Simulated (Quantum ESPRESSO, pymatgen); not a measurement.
# Lattice constants of SnO: measured and computed

Romarchite (SnO) in the tetragonal space group P4/nmm, a = 3.799 Å and c = 4.841 Å, as measured (doi:10.1016/0022-4596(81)90068-2). The cell and the atoms were relaxed at zero pressure with six functionals in Quantum ESPRESSO.

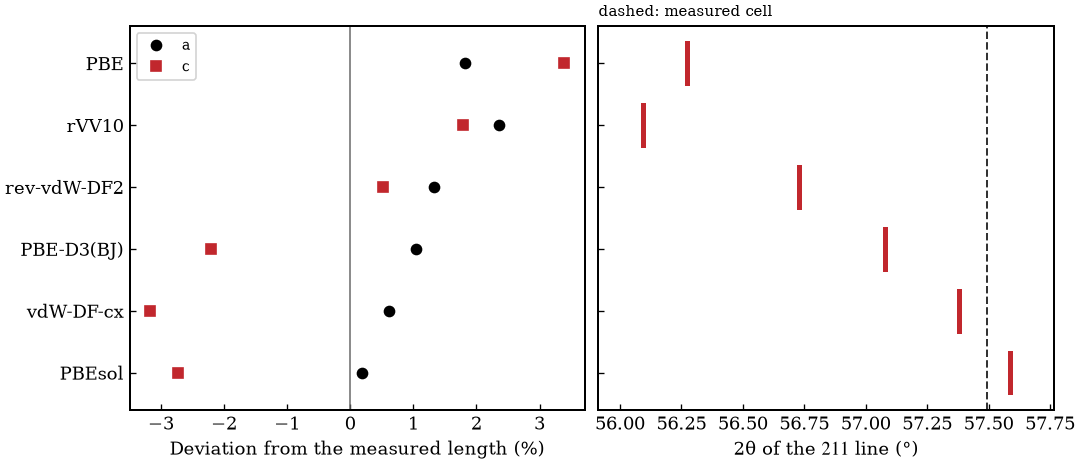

PBE-D3(BJ) comes closest to the measured volume (−0.2 %); PBEsol gives the smallest cell (−2.4 %) and PBE the largest (+7.2 %). The dispersion correction in PBE-D3(BJ) makes the cell's volume 6.9 % smaller than with PBE alone, most of all along c. In a powder pattern that matters: with Cu Kα radiation (1.5418 Å) the (211) line stands at 57.49° for the measured cell and between 56.09° and 57.59° for the computed ones. The computed cells leave out thermal expansion and zero-point motion, which usually make a real cell slightly larger; the temperature of the measurement isn't recorded.

| functional | a (Å) | c (Å) | volume (%) |
| --- | --- | --- | --- |
| measured | 3.799 | 4.841 |  |
| PBEsol | 3.806 | 4.709 | −2.4 |
| vdW-DF-cx | 3.822 | 4.687 | −2.0 |
| PBE-D3(BJ) | 3.838 | 4.734 | −0.2 |
| rev-vdW-DF2 | 3.849 | 4.866 | +3.2 |
| rVV10 | 3.888 | 4.927 | +6.6 |
| PBE | 3.868 | 5.005 | +7.2 |

Measured cost of the runs behind these results (SnO), on shared hosts:

| program | run | level | atoms | k-mesh | cutoff | hardware | wall time |
| --- | --- | --- | --- | --- | --- | --- | --- |
| pymatgen | X-ray powder pattern | – | – | – | – | 4 threads of Arm Neoverse V2 | 1.6 s |
| Quantum ESPRESSO's pw.x | cell relaxation | PBE | 4 | 7×7×6 | 544.2 eV | 4 MPI ranks of Arm Neoverse V1 | 1.9 min |
| Quantum ESPRESSO's pw.x | cell relaxation | PBEsol | 4 | 7×7×6 | 544.2 eV | 4 MPI ranks of Arm Neoverse V1 | 1.9 min |
| Quantum ESPRESSO's pw.x | cell relaxation | PBE-D3(BJ) | 4 | 7×7×6 | 544.2 eV | 4 MPI ranks of Arm Neoverse V1 | 2 min |
| Quantum ESPRESSO's pw.x | cell relaxation | vdW-DF-cx | 4 | 7×7×6 | 544.2 eV | 4 MPI ranks of Arm Neoverse V1 | 2.4 min |
| Quantum ESPRESSO's pw.x | cell relaxation | rVV10 | 4 | 7×7×6 | 544.2 eV | 4 MPI ranks of Arm Neoverse V1 | 2.2 min |
| Quantum ESPRESSO's pw.x | cell relaxation | rev-vdW-DF2 | 4 | 7×7×6 | 544.2 eV | 4 MPI ranks of Arm Neoverse V1 | 1.9 min |

[This study's Quantum ESPRESSO runs used version 7.5.]
